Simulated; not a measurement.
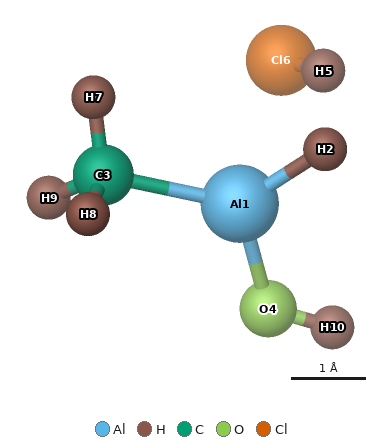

Figure 1. The input geometry (ball-and-stick view, seen at a tilt; atoms are numbered from 1 in the order of the input). Sticks mark near contacts. Bond lengths as drawn: Al–C 1.96 Å, Al–H 1.54 Å, Al–O 1.72 Å, Cl–H 1.09 Å, C–H 1.09 to 1.10 Å and H–O 0.94 Å.

**Run report: CH6AlClO, geometry relaxation**

CH6AlClO, computed with RKS PBE0-D4/def2-TZVP.

The geometry is a transition state displaced along its imaginary mode. The reaction was set up to form Al1–Cl6 and H2–H5 and to break Al1–H2 and H5–Cl6 (atoms counted from 1 in the order of the input); sticks are drawn by distance alone. Figures and captions count atoms from 1; the log counts them from 0 in places.

Input
```yaml
crystal:
  periodic: [false, false, false]
  atoms:
    - {symbol: Al, position_ang: [-0.229797, 0.355791, 0.346038]}
    - {symbol: H, position_ang: [0.727494, 0.976770, 1.377901]}
    - {symbol: C, position_ang: [0.213599, 0.251203, -1.555544]}
    - {symbol: O, position_ang: [-1.847756, 0.092583, 0.854842]}
    - {symbol: H, position_ang: [1.251656, -0.828527, 1.705565]}
    - {symbol: Cl, position_ang: [1.076336, -1.842175, 1.334087]}
    - {symbol: H, position_ang: [1.284002, 0.087050, -1.697708]}
    - {symbol: H, position_ang: [-0.009076, 1.242833, -1.966432]}
    - {symbol: H, position_ang: [-0.335929, -0.476719, -2.150096]}
    - {symbol: H, position_ang: [-2.130531, 0.141291, 1.751448]}
basis:
  gaussian: {orbitals: def2-TZVP}
hamiltonian: {xc: pbe0, dispersion: d4}
relax: {f_tol: 0.005, max_steps: 200}
```

Machine: 4 threads of Intel Xeon @ 2.50GHz, 180 GiB of memory available, shared host.

Launch command:
```bash
dft run in.yaml --threads 4 --pin off --events-out ev --progress --plain --max-ram 9574MiB
```

The program's output
```
Functional definition: PBE0
  name "PBE0"
  cite "Adamo & Barone, J. Chem. Phys. 110, 6158 (1999) doi:10.1063/1.478522"
  cite "Perdew, Burke & Ernzerhof, Phys. Rev. Lett. 77, 3865 (1996) doi:10.1103/PhysRevLett.77.3865"
  parent pbe
  parameter a = 0.25
  parameter kappa = 0.804
  parameter beta = 0.06672455060314922
  exchange = (1 - a)*pbe_x(kappa = kappa, mu = beta*pi^2/3) + a*exact_x
  correlation = pbe_c(beta = beta)
1142 factors; their error is unknown
mean field evaluation 1: about -22282.3554 eV, gradient 7.6e1 eV
mean field evaluation 2: about -22265.0251 eV, gradient 1.2e2 eV
mean field evaluation 4: about -22293.1797 eV, gradient 6.5e0 eV
mean field evaluation 8: about -22293.2751 eV, gradient 5.3e-2 eV
mean field evaluation 16: about -22293.3247 eV, gradient 1.3e-5 eV
mean field -22293.32466645 eV, -819.2645705339 hartree, gradient 1.3e-5 eV, S^2 0.000000; 0 other end points of the search recorded, 0 dependent functions left out
the calculation of the forces begins
reference -22293.32469977 eV, -819.2645717583 hartree; 25, 25 occupied and 147, 147 virtual orbitals, 1142 factors
relax step   1: F+E_penalty+E_count = -22293.47627878 eV  Δ(F+E_penalty+E_count) = +0.000e0 eV  max|allowed force component| = 9.881e0 eV/Å  Δτ_max = 0.0000 Å  (27 SCF iters, accepted)
these checks for a lower state are left out or cut short: starts, cluster_reference, orbital_swaps, neighbouring_geometries, increment
1142 factors; their error is unknown
mean field -22294.21055546 eV, -819.2971263544 hartree, gradient 1.5e-5 eV, S^2 0.000000; 0 other end points of the search recorded, 0 dependent functions left out
[... from here on the field's lines of each further geometry are left out, up to the last ...]
relax step   2: F+E_penalty+E_count = -22294.36101284 eV  Δ(F+E_penalty+E_count) = -8.847e-1 eV  max|allowed force component| = 2.188e0 eV/Å  Δτ_max = 0.1992 Å  (29 SCF iters, accepted)
relax step   3: F+E_penalty+E_count = -22294.46045092 eV  Δ(F+E_penalty+E_count) = -9.944e-2 eV  max|allowed force component| = 4.429e-1 eV/Å  Δτ_max = 0.1952 Å  (29 SCF iters, accepted)
relax step   4: F+E_penalty+E_count = -22294.45352092 eV  Δ(F+E_penalty+E_count) = +6.930e-3 eV  max|allowed force component| = 3.701e-1 eV/Å  Δτ_max = 0.0893 Å  (29 SCF iters, rejected (line search))
relax step   5: F+E_penalty+E_count = -22294.47215151 eV  Δ(F+E_penalty+E_count) = -1.170e-2 eV  max|allowed force component| = 1.070e-1 eV/Å  Δτ_max = 0.0428 Å  (31 SCF iters, accepted)
relax step   6: F+E_penalty+E_count = -22294.47632850 eV  Δ(F+E_penalty+E_count) = -4.177e-3 eV  max|allowed force component| = 6.447e-2 eV/Å  Δτ_max = 0.0986 Å  (30 SCF iters, accepted)
relax step   7: F+E_penalty+E_count = -22294.47763352 eV  Δ(F+E_penalty+E_count) = -1.305e-3 eV  max|allowed force component| = 1.409e-1 eV/Å  Δτ_max = 0.1463 Å  (29 SCF iters, accepted)
relax step   8: F+E_penalty+E_count = -22294.47852004 eV  Δ(F+E_penalty+E_count) = -8.865e-4 eV  max|allowed force component| = 1.090e-1 eV/Å  Δτ_max = 0.0161 Å  (32 SCF iters, accepted)
relax step   9: F+E_penalty+E_count = -22294.47930369 eV  Δ(F+E_penalty+E_count) = -7.837e-4 eV  max|allowed force component| = 1.177e-2 eV/Å  Δτ_max = 0.0343 Å  (31 SCF iters, accepted)
relax step  10: F+E_penalty+E_count = -22294.47937864 eV  Δ(F+E_penalty+E_count) = -7.495e-5 eV  max|allowed force component| = 1.304e-2 eV/Å  Δτ_max = 0.0141 Å  (31 SCF iters, accepted)
relax step  11: F+E_penalty+E_count = -22294.47942862 eV  Δ(F+E_penalty+E_count) = -4.998e-5 eV  max|allowed force component| = 1.591e-2 eV/Å  Δτ_max = 0.0165 Å  (31 SCF iters, accepted)
relax step  12: F+E_penalty+E_count = -22294.47946450 eV  Δ(F+E_penalty+E_count) = -3.588e-5 eV  max|allowed force component| = 1.050e-2 eV/Å  Δτ_max = 0.0121 Å  (31 SCF iters, accepted)
relax step  13: F+E_penalty+E_count = -22294.47948473 eV  Δ(F+E_penalty+E_count) = -2.023e-5 eV  max|allowed force component| = 5.537e-3 eV/Å  Δτ_max = 0.0053 Å  (32 SCF iters, accepted)
relax step  14: F+E_penalty+E_count = -22294.47950980 eV  Δ(F+E_penalty+E_count) = -2.507e-5 eV  max|allowed force component| = 8.755e-3 eV/Å  Δτ_max = 0.0124 Å  (31 SCF iters, accepted)
relax step  15: F+E_penalty+E_count = -22294.47952051 eV  Δ(F+E_penalty+E_count) = -1.071e-5 eV  max|allowed force component| = 8.492e-3 eV/Å  Δτ_max = 0.0071 Å  (32 SCF iters, accepted)
the calculation of the forces begins
reference -22294.32862389 eV, -819.3014652891 hartree; 25, 25 occupied and 147, 147 virtual orbitals, 1142 factors
relax step  16: F+E_penalty+E_count = -22294.47952878 eV  Δ(F+E_penalty+E_count) = -8.267e-6 eV  max|allowed force component| = 4.401e-3 eV/Å  Δτ_max = 0.0073 Å  (32 SCF iters, accepted)
1142 factors; their error is unknown
mean field evaluation 128: about -22294.1777 eV, gradient 6.8e0 eV
```

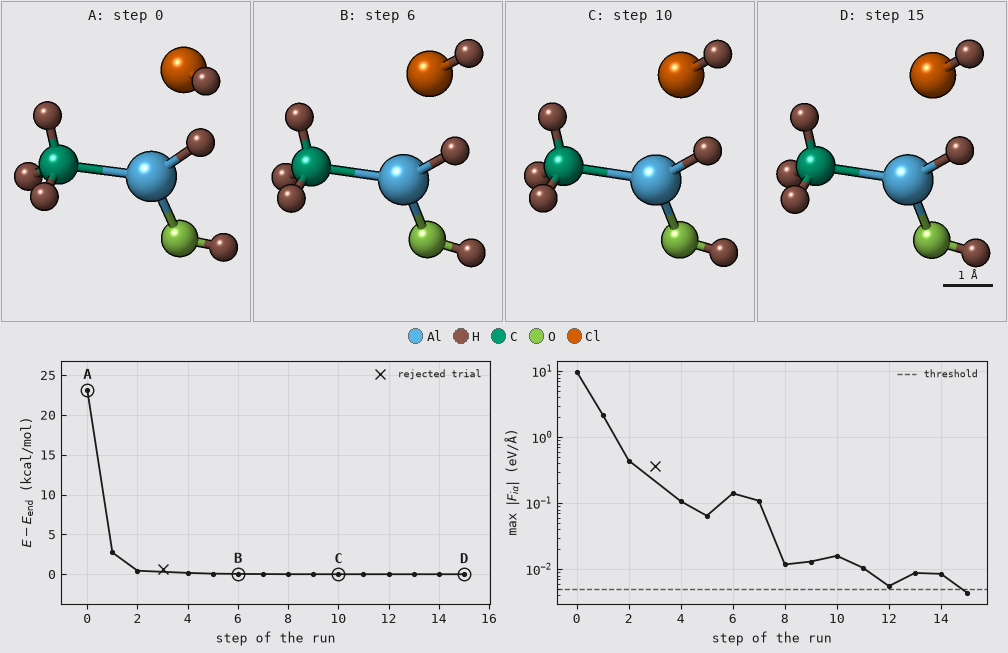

Figure 2. Frames of the relaxation (ball-and-stick view, seen at a tilt) above the curves, on which the letters mark them (the first geometry is step 0 here and step 1 in the log).

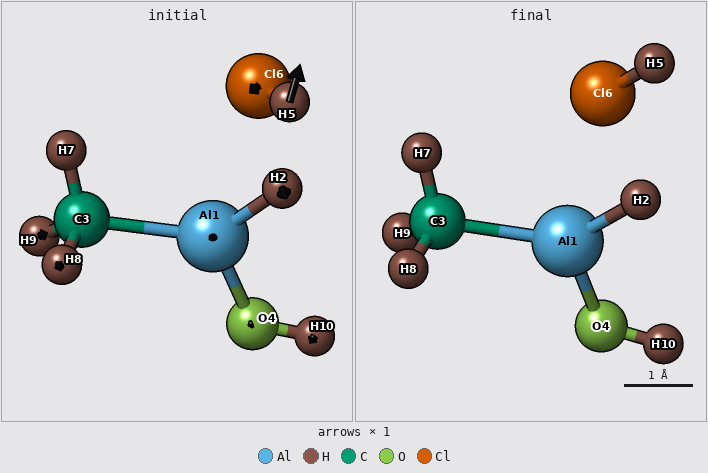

Figure 3. Before (left) and after (right) the relaxation, at one scale (ball-and-stick view, seen at a tilt). The black arrows give the displacements, at true length. The largest move after the best rigid fit is that of H5, 0.60 Å. By element the largest moves are H 0.60 Å, Cl 0.20 Å, Al 0.10 Å, O 0.09 Å, C 0.05 Å. Among the contacts that change: H5–Cl6 1.094 → 1.283 Å, Al1–H2 1.538 → 1.598 Å, O4–H10 0.941 → 0.955 Å, Al1–C3 1.955 → 1.945 Å. Among the angles that change: Al1–C3–H9 116.9° → 111.5°, Al1–C3–H8 105.7° → 110.7°, C3–Al1–O4 119.6° → 116.9°. The energy falls by 23.1 kcal/mol in 15 geometry steps. Largest force component: 9.9 eV/Å at the start, 0.0044 eV/Å at the end. The line search rejected the trial step at point 3 (counted from 0) and went back. (Atoms are counted from 1 in the order of the input.)

```
mean field -22294.32858977 eV, -819.3014640355 hartree, gradient 4.7e-5 eV, S^2 0.000000; 1 other end points of the search recorded, 0 dependent functions left out
the calculation of the forces begins
reference -22294.32862389 eV, -819.3014652891 hartree; 25, 25 occupied and 147, 147 virtual orbitals, 1142 factors
Total energy: -22294.47956289 eV, -819.3070121952 hartree
Atom 0 at    -0.268476     0.446074     0.344514 Å, force    -0.000226    -0.000702    -0.002974 eV/Å
Atom 1 at     0.640838     1.210364     1.413952 Å, force     0.000376    -0.000078     0.000829 eV/Å
Atom 2 at     0.200439     0.288684    -1.536257 Å, force     0.002555    -0.002826    -0.000786 eV/Å
Atom 3 at    -1.880267     0.080529     0.770489 Å, force    -0.000752     0.000756     0.002748 eV/Å
Atom 4 at     1.701236    -1.149494     1.936279 Å, force     0.000398     0.000600     0.000368 eV/Å
Atom 5 at     0.952137    -1.878954     1.192069 Å, force    -0.000290    -0.000352    -0.000348 eV/Å
Atom 6 at     1.274754     0.144772    -1.682107 Å, force    -0.004401     0.001003     0.000475 eV/Å
Atom 7 at    -0.081081     1.194749    -2.083189 Å, force     0.000227    -0.001442     0.000292 eV/Å
Atom 8 at    -0.321928    -0.547160    -2.010203 Å, force     0.001486     0.003472     0.001656 eV/Å
Atom 9 at    -2.217655     0.210537     1.654554 Å, force     0.000629    -0.000432    -0.002259 eV/Å
Dipole moment:     0.353000    -0.137627     0.370913 e Å
```

Trajectory as extended XYZ (Å, eV, eV/Å), 11 of the 16 frames kept, from step=1 to step=16
```
10
Properties=species:S:1:pos:R:3:forces:R:3 step=1 energy=-22293.47628
Al   -0.2298    0.3558    0.3460   -1.0889  -0.3776  -0.8185
H     0.7275    0.9768    1.3779    0.5270   0.4413   0.5386
C     0.2136    0.2512   -1.5555   -0.0019   0.2635   0.3025
O    -1.8478    0.0926    0.8548    0.5487  -0.0337  -0.9001
H     1.2517   -0.8285    1.7056    1.9986   9.6240   3.8579
Cl    1.0763   -1.8422    1.3341   -1.7404  -9.8814  -3.6355
H     1.2840    0.0871   -1.6977    0.0363  -0.0326  -0.0200
H    -0.0091    1.2428   -1.9664    0.0177   0.0075  -0.1317
H    -0.3359   -0.4767   -2.1501   -0.0829  -0.0869   0.0749
H    -2.1305    0.1413    1.7514   -0.2143   0.0759   0.7319
10
Properties=species:S:1:pos:R:3:forces:R:3 step=3 energy=-22294.46045
Al   -0.2703    0.3848    0.3199    0.0956   0.0126   0.1446
H     0.7093    1.0806    1.3884   -0.0611   0.0466  -0.0420
C     0.1955    0.2843   -1.5617   -0.0188   0.0754  -0.0356
O    -1.8717    0.0706    0.8094   -0.0421  -0.0104  -0.0395
H     1.5425   -0.9433    1.9412   -0.2631  -0.4429  -0.3393
Cl    0.9681   -1.8783    1.2308    0.2837   0.3649   0.3287
H     1.2648    0.0921   -1.6875    0.0015  -0.0074  -0.0106
H    -0.0162    1.2430   -2.0504    0.0067  -0.0471  -0.0051
H    -0.3571   -0.4860   -2.1048   -0.0159  -0.0063   0.0209
H    -2.1649    0.1522    1.7148    0.0135   0.0146  -0.0222
10
Properties=species:S:1:pos:R:3:forces:R:3 step=4 energy=-22294.45352 accepted=F
Al   -0.2605    0.3426    0.3463   -0.0649   0.3701  -0.1197
H     0.6550    1.1501    1.3833    0.0626  -0.1313   0.0699
C     0.1942    0.2794   -1.5443    0.0692  -0.1376   0.0552
O    -1.8918    0.1062    0.7804    0.0053  -0.1671   0.0195
H     1.6119   -0.9983    1.9298   -0.1435  -0.2834  -0.1915
Cl    1.0318   -1.9199    1.2223    0.1177   0.3342   0.1941
H     1.2613    0.0822   -1.6889   -0.0325  -0.0088  -0.0295
H    -0.0207    1.2414   -2.0198   -0.0231   0.0242   0.0288
H    -0.3716   -0.4830   -2.0851    0.0051  -0.0162  -0.0202
H    -2.2095    0.1993    1.6762    0.0043   0.0160  -0.0065
10
Properties=species:S:1:pos:R:3:forces:R:3 step=5 energy=-22294.47215
Al   -0.2616    0.3900    0.3308    0.0120   0.0344   0.0140
H     0.6926    1.1199    1.3921   -0.0139  -0.0001   0.0031
C     0.1966    0.2862   -1.5551    0.0109   0.0050   0.0103
O    -1.8674    0.0627    0.7996   -0.0244  -0.0110  -0.0058
H     1.5568   -0.9746    1.9301   -0.0313  -0.1070  -0.0535
Cl    0.9817   -1.8949    1.2330    0.0544   0.0889   0.0561
H     1.2641    0.0912   -1.6935   -0.0090  -0.0017  -0.0095
H    -0.0213    1.2397   -2.0484   -0.0007  -0.0066  -0.0076
H    -0.3634   -0.4880   -2.0854   -0.0107  -0.0064   0.0161
H    -2.1779    0.1680    1.6969    0.0128   0.0045  -0.0231
10
Properties=species:S:1:pos:R:3:forces:R:3 step=7 energy=-22294.47763
Al   -0.2665    0.4370    0.3379    0.0227   0.0328  -0.0260
H     0.6401    1.2132    1.4002   -0.0055   0.0025   0.0114
C     0.1905    0.2947   -1.5483    0.0171  -0.0662   0.0182
O    -1.8748    0.0595    0.7651   -0.0320   0.0043   0.0688
H     1.7052   -1.1534    2.0054   -0.1237  -0.1032  -0.1409
Cl    0.9894   -1.8704    1.2069    0.1069   0.1052   0.1202
H     1.2557    0.0977   -1.7025   -0.0173   0.0077   0.0042
H    -0.0441    1.2256   -2.0744   -0.0086   0.0109  -0.0021
H    -0.3766   -0.5038   -2.0364    0.0121   0.0219   0.0039
H    -2.2189    0.1999    1.6462    0.0283  -0.0159  -0.0577
10
Properties=species:S:1:pos:R:3:forces:R:3 step=9 energy=-22294.47930
Al   -0.2689    0.4406    0.3403    0.0116   0.0009   0.0035
H     0.6384    1.2109    1.4075   -0.0010   0.0012  -0.0010
C     0.1961    0.2876   -1.5416    0.0004   0.0118  -0.0002
O    -1.8769    0.0674    0.7718   -0.0099  -0.0052  -0.0023
H     1.6893   -1.1320    1.9649    0.0024   0.0037  -0.0006
Cl    0.9777   -1.8703    1.1932   -0.0049  -0.0065  -0.0010
H     1.2633    0.0996   -1.6886    0.0007  -0.0008   0.0013
H    -0.0426    1.2156   -2.0722   -0.0005  -0.0021  -0.0044
H    -0.3622   -0.5148   -2.0313   -0.0007  -0.0044   0.0031
H    -2.2144    0.1955    1.6560    0.0019   0.0014   0.0017
10
Properties=species:S:1:pos:R:3:forces:R:3 step=10 energy=-22294.47938
Al   -0.2689    0.4419    0.3418    0.0027  -0.0027   0.0008
H     0.6373    1.2129    1.4093    0.0014  -0.0021  -0.0003
C     0.1976    0.2876   -1.5395   -0.0006   0.0130  -0.0024
O    -1.8770    0.0671    0.7723   -0.0067  -0.0014  -0.0055
H     1.6924   -1.1293    1.9514   -0.0055  -0.0094  -0.0081
Cl    0.9703   -1.8737    1.1946    0.0064   0.0107   0.0090
H     1.2654    0.1024   -1.6853    0.0015  -0.0008   0.0001
H    -0.0439    1.2131   -2.0734    0.0002  -0.0048  -0.0006
H    -0.3578   -0.5183   -2.0269    0.0000  -0.0037   0.0024
H    -2.2154    0.1964    1.6558    0.0007   0.0011   0.0046
10
Properties=species:S:1:pos:R:3:forces:R:3 step=11 energy=-22294.47943
Al   -0.2710    0.4450    0.3428    0.0032  -0.0087   0.0081
H     0.6358    1.2128    1.4122   -0.0005   0.0020  -0.0028
C     0.1989    0.2875   -1.5374   -0.0039   0.0159  -0.0062
O    -1.8797    0.0700    0.7715   -0.0020   0.0009  -0.0119
H     1.7026   -1.1328    1.9388   -0.0088  -0.0101  -0.0091
Cl    0.9624   -1.8730    1.1954    0.0100   0.0085   0.0103
H     1.2678    0.1074   -1.6808    0.0017  -0.0006   0.0002
H    -0.0471    1.2090   -2.0762    0.0010  -0.0075   0.0017
H    -0.3514   -0.5239   -2.0214    0.0006  -0.0026   0.0010
H    -2.2183    0.1980    1.6551   -0.0012   0.0022   0.0087
10
Properties=species:S:1:pos:R:3:forces:R:3 step=13 energy=-22294.47948
Al   -0.2716    0.4453    0.3443   -0.0008   0.0026   0.0043
H     0.6353    1.2131    1.4135    0.0002  -0.0008  -0.0005
C     0.1997    0.2880   -1.5356   -0.0012   0.0012  -0.0044
O    -1.8824    0.0751    0.7701    0.0015  -0.0017  -0.0055
H     1.7106   -1.1395    1.9301   -0.0023  -0.0017  -0.0012
Cl    0.9568   -1.8752    1.1967    0.0014   0.0017   0.0012
H     1.2707    0.1186   -1.6782   -0.0006   0.0003  -0.0005
H    -0.0566    1.2039   -2.0787   -0.0005  -0.0038   0.0035
H    -0.3414   -0.5320   -2.0158    0.0021   0.0008  -0.0006
H    -2.2212    0.2029    1.6537    0.0002   0.0015   0.0037
10
Properties=species:S:1:pos:R:3:forces:R:3 step=15 energy=-22294.47952
Al   -0.2696    0.4465    0.3446    0.0002   0.0000  -0.0030
H     0.6389    1.2126    1.4134    0.0000  -0.0004   0.0013
C     0.2002    0.2888   -1.5360    0.0035  -0.0085  -0.0007
O    -1.8809    0.0786    0.7703   -0.0019   0.0014   0.0055
H     1.7055   -1.1486    1.9341    0.0028   0.0035   0.0031
Cl    0.9526   -1.8777    1.1936   -0.0030  -0.0029  -0.0033
H     1.2738    0.1377   -1.6806   -0.0058   0.0019   0.0004
H    -0.0743    1.1972   -2.0824   -0.0007   0.0000  -0.0001
H    -0.3271   -0.5433   -2.0112    0.0027   0.0057   0.0019
H    -2.2190    0.2084    1.6542    0.0023  -0.0008  -0.0052
10
Properties=species:S:1:pos:R:3:forces:R:3 step=16 energy=-22294.47953
Al   -0.2685    0.4461    0.3445   -0.0002  -0.0007  -0.0030
H     0.6408    1.2104    1.4140    0.0004  -0.0001   0.0008
C     0.2004    0.2887   -1.5363    0.0026  -0.0028  -0.0008
O    -1.8803    0.0805    0.7705   -0.0008   0.0008   0.0027
H     1.7012   -1.1495    1.9363    0.0004   0.0006   0.0004
Cl    0.9521   -1.8790    1.1921   -0.0003  -0.0004  -0.0003
H     1.2748    0.1448   -1.6821   -0.0044   0.0010   0.0005
H    -0.0811    1.1947   -2.0832    0.0002  -0.0014   0.0003
H    -0.3219   -0.5472   -2.0102    0.0015   0.0035   0.0017
H    -2.2177    0.2105    1.6546    0.0006  -0.0004  -0.0023
```

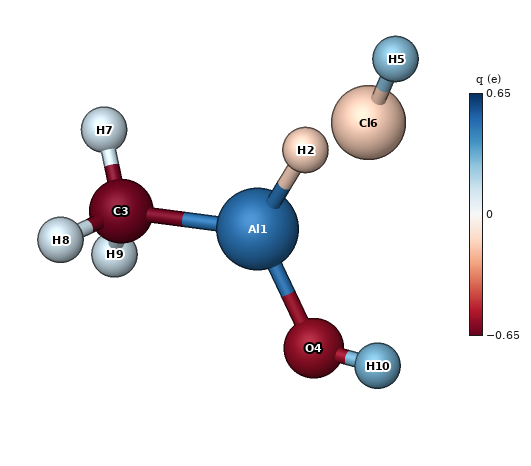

Figure 4. Mulliken charges, as the colour of each atom (ball-and-stick view, seen at a tilt; atoms are numbered from 1 in the order of the input). By element: Al +0.48, H −0.14 to +0.31, C −0.62, O −0.56 and Cl −0.16 e.

Summary

- outcome: converged
- total energy: −22294.4796 eV
- mean-field energy: −22294.3286 eV
- dispersion energy: −0.1509 eV
- SCF solution under orbital rotations: stable
- largest force (length of the vector) at the end: 0.005 eV/Å
- dipole moment: 2.55 D
- wall time: 69 s (CPU time 4 min)
- peak memory: 0.41 GiB
